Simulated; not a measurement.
## MgMnSb₂O₆: single-point calculation

System: MgMnSb₂O₆ (P1, 10 atoms in the cell).
Method: DFT PBE+U, scalar-relativistic, plane waves, PAW, Ueff = 3.9 eV on Mn d, spin-polarised.

The structure derives from a Materials Project entry. Figures and captions count atoms from 1; the log counts them from 0 in places.

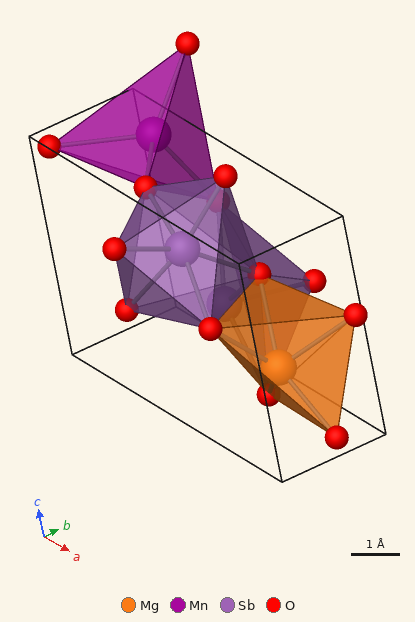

*The structure (polyhedral view of the cell of the calculation, seen slightly off an axis; polyhedra are completed across the faces of the cell).*

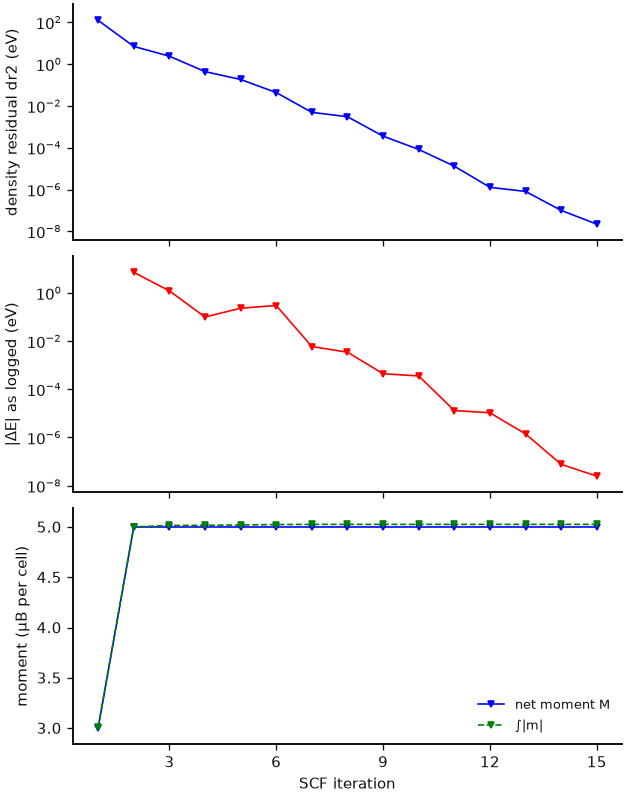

*Convergence of the self-consistent field: density residual dr2, size of the energy change and magnetic moment against the SCF iteration.*

The residual falls at every step. The net moment goes from 3.0 to 5.0 μB per cell.

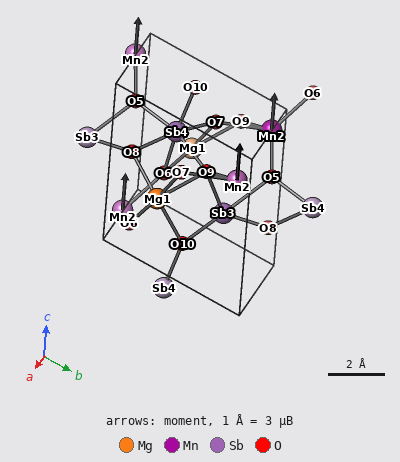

*Magnetic moments of the sites as black arrows (ball-and-stick view of the cell of the calculation, seen at an oblique angle; neighbours outside the cell are drawn fainter; atoms are numbered from 1 in the order of the input); small moments hardly show. The run is collinear, so the axis drawn is arbitrary.*

Site moments: Mn2 (4.05 μB). They are counted near the atoms and needn't add up to the moment of the cell.

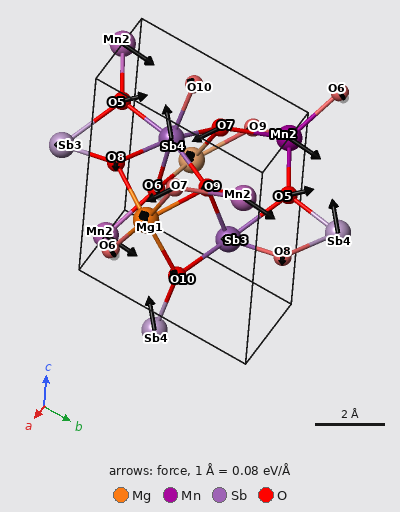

*Forces on the atoms as black arrows (ball-and-stick view of the cell of the calculation, seen slightly off an axis; neighbours outside the cell are drawn fainter; atoms are numbered from 1 in the order of the input).*

The largest act on Mn2 (0.10 eV/Å); Sb4 (0.08 eV/Å); O7 (0.08 eV/Å); O6 (0.07 eV/Å), among others. The geometry is not a stationary point of this energy.

The input and output of the run follow.

The input:
```yaml
crystal:
  lattice:
    - [5.4299054595, 0.0, 0.0]
    - [-0.3143198271, 5.5635656491, 0.0]
    - [-2.017487694, -2.4329356523, 4.6209682003]
  atoms:
    - { symbol: Mg, position: [0.89984049, 0.33474977, 0.39369522] }
    - { symbol: Mn, position: [0.10609269, 0.92895514, 0.86625422], spin: 4.0 }
    - { symbol: Sb, position: [0.44249725, 0.71042259, 0.33513884] }
    - { symbol: Sb, position: [0.49738417, 0.34620733, 0.69890066] }
    - { symbol: O, position: [0.33685541, 0.00761368, 0.67885743] }
    - { symbol: O, position: [0.20946953, 0.21917155, 0.27959958] }
    - { symbol: O, position: [0.23312268, 0.56027331, 0.77918484] }
    - { symbol: O, position: [0.71940589, 0.09254705, 0.51802558] }
    - { symbol: O, position: [0.71478103, 0.62644476, 0.64899501] }
    - { symbol: O, position: [0.71555086, 0.49861283, 0.12634663] }
magnetization:
  spin_polarized: true
basis:
  ecutwfc: 500
  fft_grid_basis: typed
kpoints:
  mp_grid: { grid: [6, 6, 6] }
hamiltonian:
  xc: pbe
  hubbard: { sites: [{ species: Mn, l: d, u_eff: 3.9 }] }
  pseudopotentials: { kind: paw }
scf:
  occupations: { method: gaussian, width: 0.05 }
output:
  forces: true
  stress: true
  eigenvalues: true
  bader: true
  write_density: true
  volumetric_format: npy
  populations: true
  elf: true
```

Launch command:
```bash
dft run input.yaml --threads 2 --pin off --max-ram 4096MiB --backend cpu --events-out ev --progress --plain --runs-dir out
```

Output:
```
Mg: projections on atomic orbitals take those of the free atom [He] 2s2 2p6 3s2, of charge +0.00 (hamiltonian.pseudopotentials.projection_atoms); the dataset's partial waves leave at most 2.0e-8 of an orbital's norm unspanned inside its sphere
Mn: projections on atomic orbitals take those of the free atom [Ne] 3s2 3p6 3d5 4s2, of charge +0.00 (hamiltonian.pseudopotentials.projection_atoms); the dataset's partial waves leave at most 9.0e-7 of an orbital's norm unspanned inside its sphere
Sb: projections on atomic orbitals take those of the free atom [Kr] 4d10 5s2 5p3, of charge +0.00 (hamiltonian.pseudopotentials.projection_atoms); the dataset's partial waves leave at most 3.6e-6 of an orbital's norm unspanned inside its sphere
O: projections on atomic orbitals take those of the free atom [He] 2s2 2p4, of charge +0.00 (hamiltonian.pseudopotentials.projection_atoms); the dataset's partial waves leave at most 1.9e-8 of an orbital's norm unspanned inside its sphere
Engine: dft, x86_64-unknown-linux-gnu
Pseudopotentials: kind: paw
Pseudopotential: Mg, paw, valence charge 10, recommended cutoff 420 eV (normal), Mg.paw
Pseudopotential: Mn, paw, valence charge 15, recommended cutoff 420 eV (normal), Mn.paw
Pseudopotential: Sb, paw, valence charge 15, recommended cutoff 420 eV (normal), Sb.paw
Pseudopotential: O, paw, valence charge 6, recommended cutoff 420 eV (normal), O.paw
Functional definition: PBE
  parameter kappa = 0.804
  parameter beta = 0.06672455060314922
  exchange = pbe_x(kappa = kappa, mu = beta*pi^2/3)
  correlation = pbe_c(beta = beta)
Crystal: 10 atoms, lattice volume = 139.598 Å³
Basis set: ecut = 500 eV, 3557 PW (Γ), exchange–correlation on 80×90×90 points (8 copies of the dense FFT grid, shifted against one another)
Bands: 58, of which v1, the nominal top of the filled ones, is band 46 counted from 1 (45 counted from 0)
Symmetry: 1 space group operations
Space group: P1 (ITA 1), of the structure as read, at distance tolerance 5.2e-5 Å
Magnetic group: BNS 1.1 (UNI 1), of the structure as read, at distance tolerance 5.2e-5 Å
k-points: 112 of 216 (time reversal used)
Non-local potential: Mg, projectors of the file, l = 0: 3, l = 1: 2, l = 2: 1
Non-local potential: Mn, projectors of the file, l = 0: 3, l = 1: 2, l = 2: 3, l = 3: 1
Non-local potential: Sb, projectors of the file, l = 0: 2, l = 1: 2, l = 2: 2, l = 3: 2
Non-local potential: O, projectors of the file, l = 0: 2, l = 1: 2, l = 2: 1
PAW form: soft (Blöchl's): semilocal exchange-correlation on the pseudo side does not see the compensation charge
PAW one-centre angular grid: Mg, 110 points (default); XC on 64 Gauss nodes
PAW one-centre angular grid: Mn, 590 points (default); XC on 64 Gauss nodes
PAW one-centre angular grid: Sb, 590 points (default); XC on 64 Gauss nodes
PAW one-centre angular grid: O, 110 points (default); XC on 64 Gauss nodes
Initial density: superposition of atomic densities (chi_scale 0.1, normalization cell, long waves kept (reshape's long-wave potential 0.09 eV rms))
Starting moments: Σ|m| = 4 μB on 1 of 10 sites
Initial wavefunctions: pseudopotential atomic-orbital guess
Functional: x = pbe(κ = 0.804, μ = 0.2195149727645171), c = pbe(β = 0.06672455060314922)
SCF iter   1: F=—  HF=-22203.713693 eV  |F-HF|=—  |Δ(HF+E_count)|=         —  Δρ=1.89e-1 (↑7.88e-2 ↓1.89e-1)  dr2=1.24e2  dr2_m=4.38e0  M=3.000 μB ∫|m|=3.012 μB  β_m=0.30  ethr=3.10e-3  ⟨swp⟩=6.0  Hψ=49209  notcnv=0  defer=13
preconditioner: auto → Kerker (q_TF=auto, 2.540 Å⁻¹)  [metal: Δε(μ)=0.010 eV  Ē_g=17.891 eV  σ=0.050 eV  W_gap=0.11  n_scr=34 (ndim 8)  ℏωp=27.2 eV  f_vac=0.035  D(μ)=3.15/eV (n_scr^D=16)]
spin=Collinear: Kerker preconditioning applied to the charge; magnetization (m = ρ↑ − ρ↓) channel mixes plain (no charge-response kernel on spin).
SCF iter   2: F=—  HF=-22196.578760 eV  |F-HF|=—  |Δ(HF+E_count)|=    7.13e0  Δρ=6.47e-2 (↑4.05e-2 ↓6.47e-2)  dr2=7.03e0  dr2_m=1.77e0  M=5.000 μB ∫|m|=5.001 μB  β_m=1.00  ethr=3.10e-3  ⟨swp⟩=4.0  Hψ=30699  notcnv=0  defer=1129
preconditioner: auto → Resta (q_TF=auto, 2.540 Å⁻¹)  ε∞=4.4  [insulator: Δε(μ)=2.108 eV  Ē_g=12.703 eV  σ=0.050 eV  W_gap=1.00  n_scr=34 (ndim 8)  ℏωp=23.3 eV  f_vac=0.034  D(μ)=0.00/eV (n_scr^D=0)  ε∞_Penn≈4.4]
spin=Collinear: Resta preconditioning applied to the charge; magnetization (m = ρ↑ − ρ↓) channel mixes plain (no charge-response kernel on spin).
SCF iter   3: F=—  HF=-22195.360491 eV  |F-HF|=—  |Δ(HF+E_count)|=    1.22e0  Δρ=2.38e-2 (↑2.15e-2 ↓2.38e-2)  dr2=2.39e0  dr2_m=1.87e-2  M=5.000 μB ∫|m|=5.015 μB  β_m=1.00  ethr=3.10e-3  ⟨swp⟩=2.8  Hψ=24179  notcnv=0  defer=1115
SCF iter   4: F=—  HF=-22195.460404 eV  |F-HF|=—  |Δ(HF+E_count)|=   9.99e-2  Δρ=1.25e-2 (↑1.25e-2 ↓1.03e-2)  dr2=4.38e-1  dr2_m=2.32e-2  M=5.000 μB ∫|m|=5.017 μB  β_m=0.30  ethr=2.63e-3  ⟨swp⟩=2.9  Hψ=27158  notcnv=0  defer=1123
Mixer restart at iter 4: flushing history
spin-set hold released at iteration 4 (site moments contracting): the magnetisation degrees of freedom join the quasi-Newton model from the next iteration; the mixer history was flushed
SCF iter   5: F=—  HF=-22195.692184 eV  |F-HF|=—  |Δ(HF+E_count)|=   2.32e-1  Δρ=7.08e-3 (↑7.08e-3 ↓6.95e-3)  dr2=1.84e-1  dr2_m=1.07e-2  M=5.000 μB ∫|m|=5.020 μB  β_m=0.58  ethr=4.81e-4  ⟨swp⟩=2.8  Hψ=18623  notcnv=0  defer=1123
SCF iter   6: F=—  HF=-22195.992225 eV  |F-HF|=—  |Δ(HF+E_count)|=   3.00e-1  Δρ=4.32e-3 (↑4.32e-3 ↓2.88e-3)  dr2=4.36e-2  dr2_m=4.26e-3  M=5.000 μB ∫|m|=5.024 μB  β_m=0.59  ethr=2.02e-4  ⟨swp⟩=2.7  Hψ=22384  notcnv=0  defer=1123
SCF iter   7: F=—  HF=-22195.998190 eV  |F-HF|=—  |Δ(HF+E_count)|=   5.96e-3  Δρ=8.34e-4 (↑8.18e-4 ↓8.34e-4)  dr2=4.91e-3  dr2_m=1.33e-4  M=5.000 μB ∫|m|=5.026 μB  β_m=0.73  ethr=4.79e-5  ⟨swp⟩=2.5  Hψ=25448  notcnv=0  defer=1131
SCF iter   8: F=—  HF=-22196.001649 eV  |F-HF|=—  |Δ(HF+E_count)|=   3.46e-3  Δρ=7.51e-4 (↑7.51e-4 ↓7.00e-4)  dr2=3.04e-3  dr2_m=9.72e-6  M=5.000 μB ∫|m|=5.026 μB  β_m=0.69  ethr=5.40e-6  ⟨swp⟩=2.0  Hψ=18417  notcnv=0  defer=1132
SCF iter   9: F=—  HF=-22196.002092 eV  |F-HF|=—  |Δ(HF+E_count)|=   4.43e-4  Δρ=1.92e-4 (↑1.86e-4 ↓1.92e-4)  dr2=3.58e-4  dr2_m=1.60e-6  M=5.000 μB ∫|m|=5.026 μB  β_m=0.82  ethr=3.34e-6  ⟨swp⟩=2.0  Hψ=16479  notcnv=0  defer=1130
SCF iter  10: F=—  HF=-22196.002450 eV  |F-HF|=—  |Δ(HF+E_count)|=   3.58e-4  Δρ=1.29e-4 (↑1.29e-4 ↓1.28e-4)  dr2=8.23e-5  dr2_m=1.71e-6  M=5.000 μB ∫|m|=5.026 μB  β_m=0.72  ethr=3.94e-7  ⟨swp⟩=2.0  Hψ=18143  notcnv=0  defer=1128
SCF iter  11: F=—  HF=-22196.002463 eV  |F-HF|=—  |Δ(HF+E_count)|=   1.31e-5  Δρ=4.68e-5 (↑4.47e-5 ↓4.68e-5)  dr2=1.31e-5  dr2_m=3.41e-7  M=5.000 μB ∫|m|=5.026 μB  β_m=0.78  ethr=9.04e-8  ⟨swp⟩=2.1  Hψ=18601  notcnv=0  defer=1126
SCF iter  12: F=—  HF=-22196.002474 eV  |F-HF|=—  |Δ(HF+E_count)|=   1.06e-5  Δρ=1.41e-5 (↑1.41e-5 ↓1.35e-5)  dr2=1.27e-6  dr2_m=1.68e-8  M=5.000 μB ∫|m|=5.026 μB  β_m=0.85  ethr=1.44e-8  ⟨swp⟩=2.0  Hψ=20260  notcnv=0  defer=1126
SCF iter  13: F=—  HF=-22196.002476 eV  |F-HF|=—  |Δ(HF+E_count)|=   1.40e-6  Δρ=1.27e-5 (↑1.27e-5 ↓1.26e-5)  dr2=8.10e-7  dr2_m=1.90e-9  M=5.000 μB ∫|m|=5.026 μB  β_m=0.74  ethr=1.40e-9  ⟨swp⟩=2.0  Hψ=19847  notcnv=0  defer=1126
SCF iter  14: F=—  HF=-22196.002476 eV  |F-HF|=—  |Δ(HF+E_count)|=   7.71e-8  Δρ=6.14e-6 (↑6.14e-6 ↓3.98e-6)  dr2=1.00e-7  dr2_m=7.95e-9  M=5.000 μB ∫|m|=5.026 μB  β_m=0.70  ethr=1.10e-10  ⟨swp⟩=11.3  Hψ=71604  notcnv=0
SCF iter  15: F=-22196.002476 eV  HF=-22196.002476 eV  |F-HF|=5.28e-10  |Δ(HF+E_count)|=   2.48e-8  Δρ=2.03e-6 (↑1.90e-6 ↓2.03e-6)  dr2=2.20e-8  dr2_m=5.05e-10  M=5.000 μB ∫|m|=5.026 μB  ethr=1.10e-10  ⟨swp⟩=4.7  Hψ=43160  notcnv=0
SCF 1 converged in 15 iterations: F = -22196.002476 eV  dr2 = 2.20e-8
  greatest PAW one-centre occupation: 1.004 electrons in one spin orbital (limit 2), on the Mn atom at site 1 (counted from 0), in its partial waves of l = 1
SCF converged after 15 iterations
Magnetization: 5.0000 μB (48.0000 up, 43.0000 down)
Absolute magnetization: 5.0273 μB (∫|ρ↑−ρ↓|, with the PAW one-centre terms)
Spin contamination: 0.0098 ħ² per cell (⟨S²⟩ above its minimum at these occupations)
Per-site moments (μB) at R_I (Å): [(0.0008738122393846437, 0.8450943276620014), (4.04593211117727, 0.8381687144971552), (0.0024309275275288308, 0.8631135969713026), (0.00800184433131815, 0.8144562271928706), (0.023840460051845477, 0.8147491850400318), (0.0319495688194141, 0.8404831648478538), (0.03122593264535946, 0.8144562271928706), (0.013805796228515457, 0.8618170340521102), (0.013453751618511232, 0.855451790228982), (0.009743323774155505, 0.8264030408020256)]
Free energy (F): -22196.002476 eV
Harris-Foulkes:  -22196.002476 eV  (|F-HF|=5.28e-10)
Internal energy: -22196.002476 eV  (E = F + TS)
E sigma→0 (E₀):  -22196.002476 eV
Fermi energy:    8.871981 eV
--- Per-component energies (eV) ---
  E_band       = -1061.467339
  E_kinetic    = 1839.956388
  E_local      = -9597.094585  (includes V_loc(G=0)·N_el)
  E_nonlocal   = 1371.224686
  E_hartree    = 3911.317031
  E_xc         = -859.128803
  E_vxc        = -936.255032  (∫ρ·V_xc dr)
  E_hubbard    = 0.553052  (on-site DFT+U / exact-exchange correction)
  E_vhub       = -9.060634  (the Hubbard potential's part of the band-sum identity)
  E_paw        = -11706.611891  (= ΣΔE_a)
  E_vpaw       = -1552.875893  (= ΣTr[D̂ρ^β])
  E_aug_tail   = 0.006135  (compensation charges beyond the density's cutoff)
  E_ewald      = -7156.224488
  E_smearing   = -0.000000  (= −TS)
  E_closure    = 0.000000  (closes the sum)
  Σ components = -22196.002476   (vs F -22196.002476, Δ=0.00e0)
--- Forces (eV/Å), atoms counted from 1 ---
  atom   1  Mg     0.02259098    -0.01928630     0.02513149
  atom   2  Mn     0.03972870     0.09197985     0.01224639
  atom   3  Sb     0.01743164    -0.01607534    -0.00235396
  atom   4  Sb    -0.04227153    -0.05432145     0.04946458
  atom   5  O     -0.00629761     0.04594368     0.04459052
  atom   6  O     -0.05652054     0.01743987    -0.03602271
  atom   7  O      0.03788274    -0.04071898    -0.05274920
  atom   8  O      0.00384445     0.00963378    -0.01914196
  atom   9  O     -0.00123084    -0.01278710    -0.01510024
  atom  10  O     -0.01512867    -0.02172724    -0.00604312
  max |Σ_I F_I| component: 8.08e-5 eV/Å
--- Stress (GPa, compression-positive) ---
        0.166732      -0.010513      -0.001911
       -0.010514       0.195746       0.021746
       -0.001910       0.021746       0.217956
  P = ⅓ Tr σ = 0.1935 GPa (1.935 kbar)
--- Band table (eV; the first three rows and the last of 224) ---
  k-point 0 ↑: bands = ["-72.7727", "-66.0621", "-41.6090", "-41.4994", "-41.4683", "-32.8632", "-32.8090", "-32.7925", "-21.4677", "-21.4251", "-21.3163", "-21.3010", "-21.2755", "-20.8568", "-20.8415", "-20.8348", "-20.7743", "-20.7658", "-11.5813", "-10.1154", "-9.8729", "-9.4958", "-9.1735", "-8.9094", "-1.7237", "-0.2220", "1.9230", "1.9720", "2.3066", "2.7750", "3.2682", "3.4212", "3.6573", "3.9596", "4.2888", "4.3572", "4.6609", "5.1377", "5.3005", "5.4995", "5.9333", "5.9766", "6.1588", "6.2610", "6.6767", "6.7588", "7.0242", "7.2702", "9.8659", "12.0491", "12.4171", "13.2881", "13.7651", "15.0220", "15.1769", "15.4133", "15.8699", "17.0380"]
  k-point 1 ↑: bands = ["-72.7727", "-66.0621", "-41.6090", "-41.4994", "-41.4682", "-32.8632", "-32.8090", "-32.7925", "-21.4680", "-21.4251", "-21.3164", "-21.3014", "-21.2755", "-20.8566", "-20.8410", "-20.8344", "-20.7741", "-20.7660", "-11.5283", "-10.1353", "-9.9118", "-9.5271", "-9.1731", "-8.9136", "-1.5815", "-0.2480", "1.8356", "2.0124", "2.2638", "2.8398", "3.2641", "3.5131", "3.6691", "4.0540", "4.2550", "4.4369", "4.6876", "5.0399", "5.1903", "5.5195", "5.7832", "5.8986", "6.0554", "6.2617", "6.4248", "6.7556", "7.1069", "7.6078", "9.9917", "11.9568", "12.5214", "13.0302", "13.7051", "14.8236", "15.2725", "15.6931", "16.0975", "16.9778"]
  k-point 2 ↑: bands = ["-72.7727", "-66.0621", "-41.6090", "-41.4994", "-41.4683", "-32.8632", "-32.8090", "-32.7925", "-21.4686", "-21.4250", "-21.3164", "-21.3023", "-21.2755", "-20.8562", "-20.8403", "-20.8337", "-20.7738", "-20.7665", "-11.4058", "-10.2039", "-9.9926", "-9.5674", "-9.1753", "-8.9258", "-1.2452", "-0.3477", "1.7150", "2.0711", "2.3175", "2.8983", "3.2514", "3.4709", "3.7873", "4.0829", "4.1982", "4.4841", "4.6822", "4.9314", "5.2886", "5.5155", "5.6935", "5.7840", "5.9422", "6.0338", "6.3934", "6.6344", "7.1671", "7.7853", "10.4019", "11.9318", "12.4877", "12.7159", "13.6541", "14.7021", "15.1896", "15.8861", "16.3890", "16.8196"]
  k-point 111 ↓: bands = ["-67.7660", "-66.0613", "-36.7062", "-36.5868", "-36.5587", "-32.8630", "-32.8079", "-32.7918", "-21.4602", "-21.4186", "-21.3085", "-21.2936", "-21.2673", "-20.8537", "-20.8383", "-20.8340", "-20.7728", "-20.7640", "-10.8803", "-10.6373", "-9.9388", "-9.4970", "-9.2995", "-8.7869", "-0.8150", "-0.2286", "2.3815", "2.4880", "2.6484", "3.2197", "3.5283", "3.8955", "4.5155", "4.8452", "4.9688", "5.3231", "5.3859", "5.6676", "5.7919", "5.8634", "6.2520", "6.4764", "7.6939", "10.8626", "11.2795", "12.1841", "12.5370", "12.6425", "12.8107", "13.0551", "13.2991", "13.8073", "14.1311", "15.0951", "15.5118", "15.8793", "16.4361", "17.0413"]
Occupation matrices written to [file]
--- Löwdin populations: 10 sites ---
  site symbol       q [e]    m [muB]
     0     Mg      8.4208     0.0012
     1     Mn     13.6719     4.7341
     2     Sb     13.6270     0.0110
     3     Sb     12.8739     0.0188
     4      O      6.9239     0.0448
     5      O      7.0419     0.0535
     6      O      7.0250     0.0477
     7      O      6.9377     0.0141
     8      O      6.9288     0.0220
     9      O      6.9636     0.0096
  spilling = 0.006434 (of n_electrons = 91.000000)
--- Bader charges: 10 sites ---
  site symbol  charge [e]  shift [e]    m [muB]
     0     Mg      1.7292     0.0042     0.0014
     1     Mn      1.4841     0.0013     4.6641
     2     Sb      1.8667     0.0018     0.0160
     3     Sb      2.8191     0.0129     0.0225
     4      O     -1.2691     0.0035     0.0631
     5      O     -1.3718     0.0032     0.0793
     6      O     -1.3469     0.0042     0.0654
     7      O     -1.3016     0.0030     0.0292
     8      O     -1.3035     0.0031     0.0462
     9      O     -1.3062     0.0033     0.0128
  estimated error of the sums over rays = 4.1e-4 e
```

Results in brief:

- outcome: converged
- space group (tolerance 0.01 Å): P1 (1)
- electrons treated: 91
- free energy: −22196.0025 eV
- Fermi energy: 8.872 eV
- gap on the k-point mesh: 1.99 eV
- net moment of the cell: 5.00 μB
- integrated absolute moment: 5.03 μB
- pressure: 0.19 GPa
- largest force (length of the vector): 0.101 eV/Å
- hardware: 2 threads of AMD EPYC (Zen 3), 189 GiB of memory available, shared host
- wall time: 9.5 min (CPU time 18 min)
- peak memory: 2 GiB
